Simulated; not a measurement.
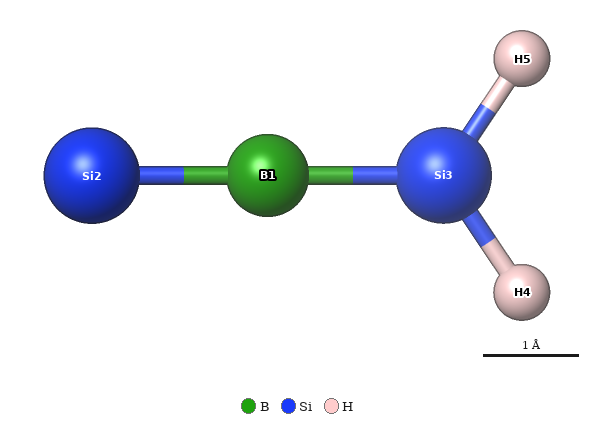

Figure 1. The structure as given in the input (ball-and-stick view, seen on its broad side; atoms are numbered from 1 in the order of the input). Bond lengths as drawn: B–Si 1.86 Å and H–Si 1.48 Å.

Single-point calculation of BSi2H2

BSi2H2, multiplicity 2, computed with UKS B3LYP-D4/def2-TZVPP.

The geometry comes from this level: PBE0-D4/def2-TZVP.

The input
```yaml
crystal:
  periodic: [false, false, false]
  atoms:
    - {symbol: B, position_ang: [0.020270, -0.480743, 0.961215]}
    - {symbol: Si, position_ang: [0.073314, -1.318990, 2.620567]}
    - {symbol: Si, position_ang: [-0.019492, 0.353010, -0.701305]}
    - {symbol: H, position_ang: [-0.372346, -0.338012, -1.964233]}
    - {symbol: H, position_ang: [0.298256, 1.784735, -0.916245]}
basis:
  gaussian: {orbitals: def2-TZVPP}
magnetization: {spin_polarized: true, initial_magnetization: 1}
hamiltonian: {xc: {name: B3LYP}, dispersion: d4}
```

Machine: 2 threads of Arm Neoverse V2, 23 GiB of memory available, shared host.

Launched with:
```bash
dft run in.yaml --threads 2 --pin off --events-out ev --progress --plain --max-ram 4352MiB
```

Log
```
Functional definition: B3LYP
  name "B3LYP"
  cite "Stephens, Devlin, Chabalowski & Frisch, J. Phys. Chem. 98, 11623 (1994) doi:10.1021/j100096a001"
  cite "Becke, Phys. Rev. A 38, 3098 (1988) doi:10.1103/PhysRevA.38.3098"
  cite "Lee, Yang & Parr, Phys. Rev. B 37, 785 (1988) doi:10.1103/PhysRevB.37.785"
  cite "Vosko, Wilk & Nusair, Can. J. Phys. 58, 1200 (1980) doi:10.1139/p80-159"
  parameter a0 = 0.2
  parameter ax = 0.72
  parameter ac = 0.81
  exchange = (1 - a0 - ax)*slater_x + ax*b88_x + a0*exact_x
  correlation = (1 - ac)*vwn_rpa_c + ac*lyp_c
869 factors; their error is unknown
mean field evaluation 1: about -16456.2846 eV, gradient 2.8e1 eV
mean field evaluation 2: about -16446.3203 eV, gradient 4.1e1 eV
mean field evaluation 4: about -16460.7309 eV, gradient 8.8e0 eV
mean field evaluation 8: about -16461.5198 eV, gradient 1.2e-1 eV
mean field evaluation 16: about -16461.5427 eV, gradient 2.7e-3 eV
mean field evaluation 32: about -16461.4163 eV, gradient 1.1e0 eV
mean field -16461.54269555 eV, -604.9505360272 hartree, gradient 1.6e-5 eV, S^2 0.791745; 6 other end points of the search recorded, 0 dependent functions left out
reference -16461.54292963 eV, -604.9505446292 hartree; 18, 17 occupied and 125, 126 virtual orbitals, 869 factors
Total energy: -16461.76622671 eV, -604.9587506458 hartree
```

Results in brief

| quantity | value |
| --- | --- |
| outcome | converged |
| total energy | −16461.7662 eV |
| mean-field energy | −16461.5429 eV |
| dispersion energy | −0.2233 eV |
| ⟨S²⟩ | 0.792 |
| SCF solution under orbital rotations | stable |
| wall time | 7 s (CPU time 13 s) |
| peak memory | 0.33 GiB |
